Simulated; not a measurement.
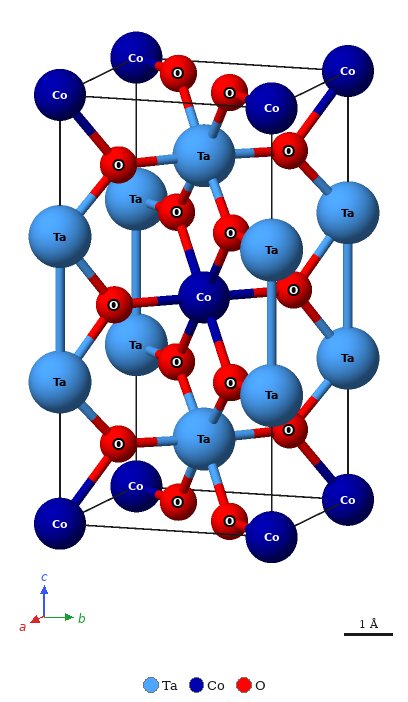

**Figure 1.** The structure as given in the input (ball-and-stick view of the cell of the calculation, seen slightly off an axis).

**Geometry relaxation of Ta$_{2}$CoO$_{6}$ (part 1 of 3)**

Ta$_{2}$CoO$_{6}$ (18 atoms in the cell), computed with DFT PBE, scalar-relativistic, plane waves, PAW, spin-polarised.

The structure derives from an entry of the Crystallography Open Database. Figures and captions count atoms from 1; the log counts them from 0 in places.

## Input file
```yaml
crystal:
  lattice:
    - [4.7358, 0.0, 0.0]
    - [0.0, 4.7358, 0.0]
    - [0.0, 0.0, 9.1708]
  atoms:
    - { symbol: Ta, position: [0.0, 0.0, 0.3304] }
    - { symbol: Ta, position: [0.5, 0.5, 0.8304] }
    - { symbol: Ta, position: [0.5, 0.5, 0.1696] }
    - { symbol: Ta, position: [0.0, 0.0, 0.6696] }
    - { symbol: Co, position: [0.0, 0.0, 0.0], spin: 3.0 }
    - { symbol: Co, position: [0.5, 0.5, 0.5], spin: 3.0 }
    - { symbol: O, position: [0.3109, 0.3109, 0.0] }
    - { symbol: O, position: [0.1891, 0.8109, 0.5] }
    - { symbol: O, position: [0.6891, 0.6891, 0.0] }
    - { symbol: O, position: [0.8109, 0.1891, 0.5] }
    - { symbol: O, position: [0.2967, 0.2967, 0.3255] }
    - { symbol: O, position: [0.2033, 0.7967, 0.8255] }
    - { symbol: O, position: [0.7033, 0.7033, 0.3255] }
    - { symbol: O, position: [0.7967, 0.2033, 0.8255] }
    - { symbol: O, position: [0.7967, 0.2033, 0.1745] }
    - { symbol: O, position: [0.7033, 0.7033, 0.6745] }
    - { symbol: O, position: [0.2033, 0.7967, 0.1745] }
    - { symbol: O, position: [0.2967, 0.2967, 0.6745] }
basis:
  ecutwfc: 420
  ecutrho_ratio: 4
kpoints:
  mp_grid: { grid: [4, 4, 2] }
hamiltonian:
  xc: pbe
scf:
  occupations: { method: gaussian, width: 0.05 }
output:
  forces: true
  stress: true
  eigenvalues: true
  populations: true
magnetization:
  spin_polarized: true
relax:
  f_tol: 0.03
  max_steps: 60
  cell: { stress_tol: 0.3 }
```

Command:
```bash
dft run input.yaml --threads 8 --pin off --max-ram 22528MiB --backend cpu --events-out ev --progress --plain --runs-dir out
```

## The program's output
```
Engine: dft, x86_64-unknown-linux-gnu
Pseudopotentials: kind: paw
Pseudopotential: Ta, paw, valence charge 13, recommended cutoff 420 eV (normal), Ta.paw
Pseudopotential: Co, paw, valence charge 17, recommended cutoff 420 eV (normal), Co.paw
Pseudopotential: O, paw, valence charge 6, recommended cutoff 420 eV (normal), O.paw
Functional definition: PBE
  parameter kappa = 0.804
  parameter beta = 0.06672455060314922
  exchange = pbe_x(kappa = kappa, mu = beta*pi^2/3)
  correlation = pbe_c(beta = beta)
Crystal: 18 atoms, lattice volume = 205.681 Å³
Basis set: ecut = 420 eV, 4031 PW (Γ), exchange–correlation on 64×64×128 points (8 copies of the dense FFT grid, shifted against one another)
Bands: 100, of which v1, the nominal top of the filled ones, is band 79 counted from 1 (78 counted from 0)
Symmetry: 16 space group operations
Space group: P42/mnm (ITA 136), of the structure as read, at distance tolerance 5.9e-5 Å
Magnetic group: BNS 136.495 (UNI 1155), of the structure as read, at distance tolerance 5.9e-5 Å
k-points: 12 of 32
Non-local potential: Ta, projectors of the file, l = 0: 3, l = 1: 2, l = 2: 2, l = 3: 1
Non-local potential: Co, projectors of the file, l = 0: 3, l = 1: 2, l = 2: 3, l = 3: 1
Non-local potential: O, projectors of the file, l = 0: 2, l = 1: 2, l = 2: 1
PAW form: soft (Blöchl's): semilocal exchange-correlation on the pseudo side does not see the compensation charge
PAW one-centre angular grid: Ta, 590 points (default); XC on 64 Gauss nodes
PAW one-centre angular grid: Co, 590 points (default); XC on 64 Gauss nodes
PAW one-centre angular grid: O, 110 points (default); XC on 64 Gauss nodes
Initial density: superposition of atomic densities (chi_scale 0.1, normalization cell, long waves kept (reshape's long-wave potential 0.00 eV rms))
Starting moments: Σ|m| = 6 μB on 2 of 18 sites
Initial wavefunctions: pseudopotential atomic-orbital guess
Functional: x = pbe(κ = 0.804, μ = 0.2195149727645171), c = pbe(β = 0.06672455060314922)
SCF iter   1: F=—  HF=-56803.840116 eV  |F-HF|=—  |Δ(HF+E_count)|=         —  Δρ=6.11e-2 (↑5.30e-2 ↓6.11e-2)  dr2=1.94e1  dr2_m=4.38e-1  M=6.000 μB ∫|m|=6.002 μB  β_m=0.30  ethr=3.10e-3  ⟨swp⟩=6.1  Hψ=8382  notcnv=0  defer=10
Mixer restart at iter 1: flushing history
preconditioner: auto → Kerker (q_TF=auto, 2.611 Å⁻¹)  [metal: Δε(μ)=0.013 eV  Ē_g=11.316 eV  σ=0.050 eV  W_gap=0.14  n_scr=54 (ndim 8)  ℏωp=27.2 eV  f_vac=0.000  D(μ)=22.84/eV (n_scr^D=320)]
spin=Collinear: Kerker preconditioning applied to the charge; magnetization (m = ρ↑ − ρ↓) channel mixes plain (no charge-response kernel on spin).
SCF iter   2: F=—  HF=-56803.103971 eV  |F-HF|=—  |Δ(HF+E_count)|=   7.36e-1  Δρ=3.58e-2 (↑2.76e-2 ↓3.58e-2)  dr2=6.04e0  dr2_m=2.59e-1  M=6.000 μB ∫|m|=6.021 μB  β_m=0.44  ethr=3.10e-3  ⟨swp⟩=2.1  Hψ=4818  notcnv=0  defer=345
SCF iter   3: F=—  HF=-56803.197505 eV  |F-HF|=—  |Δ(HF+E_count)|=   9.35e-2  Δρ=2.00e-2 (↑1.22e-2 ↓2.00e-2)  dr2=1.32e0  dr2_m=1.09e-1  M=6.000 μB ∫|m|=6.059 μB  β_m=0.63  ethr=3.10e-3  ⟨swp⟩=2.0  Hψ=3213  notcnv=0  defer=344
SCF iter   4: F=—  HF=-56803.259680 eV  |F-HF|=—  |Δ(HF+E_count)|=   6.22e-2  Δρ=9.28e-3 (↑7.23e-3 ↓9.28e-3)  dr2=3.21e-1  dr2_m=5.04e-3  M=6.000 μB ∫|m|=6.097 μB  β_m=0.65  ethr=8.35e-4  ⟨swp⟩=3.3  Hψ=4592  notcnv=0  defer=331
SCF iter   5: F=—  HF=-56803.296753 eV  |F-HF|=—  |Δ(HF+E_count)|=   3.71e-2  Δρ=4.21e-3 (↑2.59e-3 ↓4.21e-3)  dr2=6.84e-2  dr2_m=3.93e-3  M=6.000 μB ∫|m|=6.095 μB  β_m=0.82  ethr=2.03e-4  ⟨swp⟩=2.1  Hψ=4709  notcnv=0  defer=337
SCF iter   6: F=—  HF=-56803.319032 eV  |F-HF|=—  |Δ(HF+E_count)|=         —  Δρ=1.73e-3 (↑9.44e-4 ↓1.73e-3)  dr2=1.52e-2  dr2_m=9.24e-4  M=6.000 μB ∫|m|=6.093 μB  β_m=0.82  ethr=4.33e-5  ⟨swp⟩=2.0  Hψ=4392  notcnv=0  defer=337
SCF iter   7: F=—  HF=-56803.320772 eV  |F-HF|=—  |Δ(HF+E_count)|=   1.74e-3  Δρ=5.73e-4 (↑5.73e-4 ↓5.66e-4)  dr2=2.73e-3  dr2_m=3.14e-5  M=6.000 μB ∫|m|=6.092 μB  β_m=0.91  ethr=9.63e-6  ⟨swp⟩=2.1  Hψ=3526  notcnv=0  defer=337
SCF iter   8: F=—  HF=-56803.322352 eV  |F-HF|=—  |Δ(HF+E_count)|=   1.58e-3  Δρ=2.86e-4 (↑2.28e-4 ↓2.86e-4)  dr2=6.62e-4  dr2_m=7.72e-6  M=6.000 μB ∫|m|=6.091 μB  β_m=0.96  ethr=1.73e-6  ⟨swp⟩=2.0  Hψ=4066  notcnv=0  defer=337
SCF iter   9: F=—  HF=-56803.322608 eV  |F-HF|=—  |Δ(HF+E_count)|=   2.56e-4  Δρ=2.41e-4 (↑2.14e-4 ↓2.41e-4)  dr2=3.03e-4  dr2_m=2.04e-6  M=6.000 μB ∫|m|=6.091 μB  β_m=0.85  ethr=4.19e-7  ⟨swp⟩=2.0  Hψ=3694  notcnv=0  defer=337
SCF iter  10: F=—  HF=-56803.322602 eV  |F-HF|=—  |Δ(HF+E_count)|=   5.42e-6  Δρ=1.07e-4 (↑8.88e-5 ↓1.07e-4)  dr2=4.82e-5  dr2_m=9.31e-7  M=6.000 μB ∫|m|=6.091 μB  β_m=0.87  ethr=1.92e-7  ⟨swp⟩=2.0  Hψ=3469  notcnv=0  defer=337
SCF iter  11: F=—  HF=-56803.323086 eV  |F-HF|=—  |Δ(HF+E_count)|=   4.84e-4  Δρ=5.24e-5 (↑2.81e-5 ↓5.24e-5)  dr2=6.97e-6  dr2_m=5.95e-7  M=6.000 μB ∫|m|=6.091 μB  β_m=0.93  ethr=3.05e-8  ⟨swp⟩=2.0  Hψ=4296  notcnv=0  defer=337
SCF iter  12: F=—  HF=-56803.323089 eV  |F-HF|=—  |Δ(HF+E_count)|=   2.55e-6  Δρ=1.64e-5 (↑1.59e-5 ↓1.64e-5)  dr2=1.90e-6  dr2_m=3.71e-8  M=6.000 μB ∫|m|=6.091 μB  β_m=0.88  ethr=4.41e-9  ⟨swp⟩=2.0  Hψ=4296  notcnv=0  defer=337
SCF iter  13: F=—  HF=-56803.323089 eV  |F-HF|=—  |Δ(HF+E_count)|=   1.01e-7  Δρ=5.38e-6 (↑5.38e-6 ↓4.93e-6)  dr2=1.73e-7  dr2_m=7.91e-9  M=6.000 μB ∫|m|=6.091 μB  β_m=0.80  ethr=1.20e-9  ⟨swp⟩=2.0  Hψ=3649  notcnv=0  defer=337
SCF iter  14: F=-56803.323089 eV  HF=-56803.323089 eV  |F-HF|=3.11e-9  |Δ(HF+E_count)|=   3.23e-9  Δρ=2.25e-6 (↑1.35e-6 ↓2.25e-6)  dr2=2.46e-8  dr2_m=1.56e-9  M=6.000 μB ∫|m|=6.091 μB  ethr=6.33e-11  ⟨swp⟩=9.6  Hψ=10609  notcnv=0
SCF 1 converged in 14 iterations: F = -56803.323089 eV  dr2 = 2.46e-8
  greatest PAW one-centre occupation: 1.004 electrons in one spin orbital (limit 2), on the Co atom at site 4 (counted from 0), in its partial waves of l = 1
relax step   1: F+E_penalty+E_count = -56803.32308890 eV  Δ(F+E_penalty+E_count) = +0.000e0 eV  max|allowed force component| = 2.356e-1 eV/Å  Δτ_max = 0.0000 Å  P = +4.748 GPa  Ω = 205.681 Å³  (14 SCF iters, dr2 threshold 1.00e-7 eV, accepted)
Crystal: 18 atoms, lattice volume = 209.624 Å³
Basis set: ecut = 420 eV, 4067 PW (Γ), exchange–correlation on 64×64×128 points (8 copies of the dense FFT grid, shifted against one another)
Initial density: handed on by an earlier stage of this run
Starting moments: Σ|m| = 6 μB on 2 of 18 sites; this step starts from the density that it was given
Initial wavefunctions: those handed on with the density
iter 1 solved again at ethr=2.26e-5 eV; its pass at ethr=3.10e-3 eV (dr2=3.58e-2 eV) is discarded
SCF iter   1: F=—  HF=-56803.383955 eV  |F-HF|=—  |Δ(HF+E_count)|=         —  Δρ=2.92e-3 (↑2.38e-3 ↓2.92e-3)  dr2=3.57e-2  dr2_m=1.48e-3  M=6.000 μB ∫|m|=6.100 μB  β_m=0.65  ethr=2.26e-5  ⟨swp⟩=2.5  Hψ=10828  notcnv=0
preconditioner: auto → Resta (q_TF=auto, 2.603 Å⁻¹)  ε∞=7.1  [insulator: Δε(μ)=0.524 eV  Ē_g=10.903 eV  σ=0.050 eV  W_gap=1.00  n_scr=54 (ndim 8)  ℏωp=26.9 eV  f_vac=0.049  D(μ)=0.00/eV (n_scr^D=0)  ε∞_Penn≈7.1]
spin=Collinear: Resta preconditioning applied to the charge; magnetization (m = ρ↑ − ρ↓) channel mixes plain (no charge-response kernel on spin).
SCF iter   2: F=—  HF=-56803.381270 eV  |F-HF|=—  |Δ(HF+E_count)|=   2.68e-3  Δρ=1.29e-3 (↑1.18e-3 ↓1.29e-3)  dr2=9.10e-3  dr2_m=3.22e-4  M=6.000 μB ∫|m|=6.101 μB  β_m=0.45  ethr=2.26e-5  ⟨swp⟩=2.0  Hψ=4100  notcnv=0
SCF iter   3: F=—  HF=-56803.380410 eV  |F-HF|=—  |Δ(HF+E_count)|=   8.60e-4  Δρ=7.33e-4 (↑5.35e-4 ↓7.33e-4)  dr2=2.73e-3  dr2_m=1.32e-4  M=6.000 μB ∫|m|=6.101 μB  β_m=0.67  ethr=5.76e-6  ⟨swp⟩=2.2  Hψ=3199  notcnv=0
SCF iter   4: F=—  HF=-56803.380907 eV  |F-HF|=—  |Δ(HF+E_count)|=   4.97e-4  Δρ=2.19e-4 (↑2.05e-4 ↓2.19e-4)  dr2=4.34e-4  dr2_m=1.79e-5  M=6.000 μB ∫|m|=6.102 μB  β_m=0.83  ethr=1.73e-6  ⟨swp⟩=2.8  Hψ=3866  notcnv=0
SCF iter   5: F=—  HF=-56803.380938 eV  |F-HF|=—  |Δ(HF+E_count)|=   3.13e-5  Δρ=6.15e-5 (↑6.15e-5 ↓4.31e-5)  dr2=2.58e-5  dr2_m=9.00e-7  M=6.000 μB ∫|m|=6.102 μB  β_m=0.80  ethr=2.75e-7  ⟨swp⟩=2.0  Hψ=3432  notcnv=0
SCF iter   6: F=—  HF=-56803.380933 eV  |F-HF|=—  |Δ(HF+E_count)|=   4.68e-6  Δρ=7.14e-5 (↑4.48e-5 ↓7.14e-5)  dr2=1.84e-5  dr2_m=4.71e-7  M=6.000 μB ∫|m|=6.102 μB  β_m=0.84  ethr=1.63e-8  ⟨swp⟩=2.0  Hψ=4277  notcnv=0
SCF iter   7: F=—  HF=-56803.380942 eV  |F-HF|=—  |Δ(HF+E_count)|=   8.28e-6  Δρ=2.43e-5 (↑1.07e-5 ↓2.43e-5)  dr2=2.70e-6  dr2_m=1.81e-7  M=6.000 μB ∫|m|=6.102 μB  β_m=0.92  ethr=1.17e-8  ⟨swp⟩=2.0  Hψ=4296  notcnv=0
SCF iter   8: F=—  HF=-56803.380944 eV  |F-HF|=—  |Δ(HF+E_count)|=   2.02e-6  Δρ=5.30e-6 (↑3.94e-6 ↓5.30e-6)  dr2=1.86e-7  dr2_m=1.23e-8  M=6.000 μB ∫|m|=6.102 μB  β_m=0.96  ethr=1.71e-9  ⟨swp⟩=2.0  Hψ=3768  notcnv=0
SCF iter   9: F=-56803.380944 eV  HF=-56803.380944 eV  |F-HF|=7.48e-9  |Δ(HF+E_count)|=   1.81e-7  Δρ=2.39e-6 (↑1.36e-6 ↓2.39e-6)  dr2=2.99e-8  dr2_m=9.92e-10  M=6.000 μB ∫|m|=6.102 μB  ethr=1.17e-10  ⟨swp⟩=3.2  Hψ=7017  notcnv=0
the search or the solves at the SCF's close seem to have found levels that the self-consistency loop had missed (the run counts 2). By its estimate they hold under 1e-12 electrons; where the run keeps them, the occupations were computed again with them
SCF 2 converged in 9 iterations: F = -56803.380944 eV  dr2 = 2.99e-8
[... from here on the iterations of each SCF are left out, up to the last one ...]
relax step   2: F+E_penalty+E_count = -56803.38094373 eV  Δ(F+E_penalty+E_count) = -5.785e-2 eV  max|allowed force component| = 2.394e-1 eV/Å  Δτ_max = 0.0188 Å  P = -0.211 GPa  Ω = 209.624 Å³  energy of the carried Pulay correction = -1.766e-2 eV  (9 SCF iters, dr2 threshold 1.80e-6 eV, accepted)
Crystal: 18 atoms, lattice volume = 209.980 Å³
Basis set: ecut = 420 eV, 4083 PW (Γ), exchange–correlation on 64×64×128 points (8 copies of the dense FFT grid, shifted against one another)
preconditioner: auto → Resta (q_TF=auto, 2.602 Å⁻¹)  ε∞=7.1  [insulator: Δε(μ)=0.523 eV  Ē_g=10.913 eV  σ=0.050 eV  W_gap=1.00  n_scr=54 (ndim 8)  ℏωp=26.9 eV  f_vac=0.046  D(μ)=0.00/eV (n_scr^D=0)  ε∞_Penn≈7.1]
spin=Collinear: Resta preconditioning applied to the charge; magnetization (m = ρ↑ − ρ↓) channel mixes plain (no charge-response kernel on spin).
the search or the solves at the SCF's close seem to have found levels that the self-consistency loop had missed (the run counts 2). By its estimate they hold under 1e-12 electrons; where the run keeps them, the occupations were computed again with them
SCF 3 converged in 7 iterations: F = -56803.394905 eV  dr2 = 1.32e-6
relax step   3: F+E_penalty+E_count = -56803.39490453 eV  Δ(F+E_penalty+E_count) = -1.396e-2 eV  max|allowed force component| = 5.261e-2 eV/Å  Δτ_max = 0.0134 Å  P = -0.124 GPa  Ω = 209.980 Å³  energy of the carried Pulay correction = -1.924e-2 eV  (7 SCF iters, dr2 threshold 1.80e-6 eV, accepted)
Crystal: 18 atoms, lattice volume = 210.083 Å³
preconditioner: auto → Resta (q_TF=auto, 2.602 Å⁻¹)  ε∞=7.1  [insulator: Δε(μ)=0.533 eV  Ē_g=10.914 eV  σ=0.050 eV  W_gap=1.00  n_scr=54 (ndim 8)  ℏωp=26.9 eV  f_vac=0.046  D(μ)=0.00/eV (n_scr^D=0)  ε∞_Penn≈7.1]
spin=Collinear: Resta preconditioning applied to the charge; magnetization (m = ρ↑ − ρ↓) channel mixes plain (no charge-response kernel on spin).
SCF 4 converged in 7 iterations: F = -56803.395530 eV  dr2 = 5.92e-8
relax step   4: F+E_penalty+E_count = -56803.39552980 eV  Δ(F+E_penalty+E_count) = -6.253e-4 eV  max|allowed force component| = 2.592e-2 eV/Å  Δτ_max = 0.0022 Å  P = -0.034 GPa  Ω = 210.083 Å³  energy of the carried Pulay correction = -1.969e-2 eV  (7 SCF iters, dr2 threshold 3.76e-7 eV, accepted)
Basis set: ecut = 420 eV, 4083 PW (Γ), exchange–correlation on 72×72×128 points (8 copies of the dense FFT grid, shifted against one another)
Initial wavefunctions: pseudopotential atomic-orbital guess (no wavefunctions were taken with the density)
preconditioner: auto → Resta (q_TF=auto, 2.602 Å⁻¹)  ε∞=7.1  [insulator: Δε(μ)=0.533 eV  Ē_g=10.915 eV  σ=0.050 eV  W_gap=1.00  n_scr=54 (ndim 8)  ℏωp=26.9 eV  f_vac=0.047  D(μ)=0.00/eV (n_scr^D=0)  ε∞_Penn≈7.1]
spin=Collinear: Resta preconditioning applied to the charge; magnetization (m = ρ↑ − ρ↓) channel mixes plain (no charge-response kernel on spin).
SCF 5 converged in 6 iterations: F = -56803.420265 eV  dr2 = 4.26e-9
relax step   5: F+E_penalty+E_count = -56803.42026529 eV  Δ(F+E_penalty+E_count) = -2.474e-2 eV  max|allowed force component| = 2.608e-2 eV/Å  Δτ_max = 0.0000 Å  P = +0.154 GPa  Ω = 210.083 Å³  stress off target by 3.02e-1 GPa  SCF on the basis re-selected at this cell (its energy is not comparable with the rows above)  (6 SCF iters)
basis re-selected at this cell: Δ(F+E_penalty+E_count) = -2.474e-2 eV, ΔP = +0.188 GPa vs the last step (what re-selecting the basis moved, of the pressure what is left beyond the Pulay correction that the steps carried, after the strain that the cell walked since its last selection, with what the two solves' SCF thresholds leave and, on support functions, any second-order correction that the steps lacked; it is no measure of the basis error at this ecutwfc). The dense FFT grid was sized anew with the basis: this SCF ran on 36×36×64 points, the steps before it on 32×32×64, so part of this shift can come from that change (see relax.cell in the input reference). This SCF's stress stands 3.02e-1 GPa from its target on what of the cell is left free (relax.cell.stress_tol is 3.00e-1 GPa) and its largest allowed force component is 2.61e-2 eV/Å (relax.f_tol is 3.00e-2 eV/Å): not within both, so this SCF does not close the relaxation
```

Cost: the PBE cell relaxation behind this (18 atoms in its input) took 71 s (wall time) on 8 threads of Intel Xeon at 2.7 GHz, with a peak memory of 1.5 GiB. The host was shared, and the program was a development build.
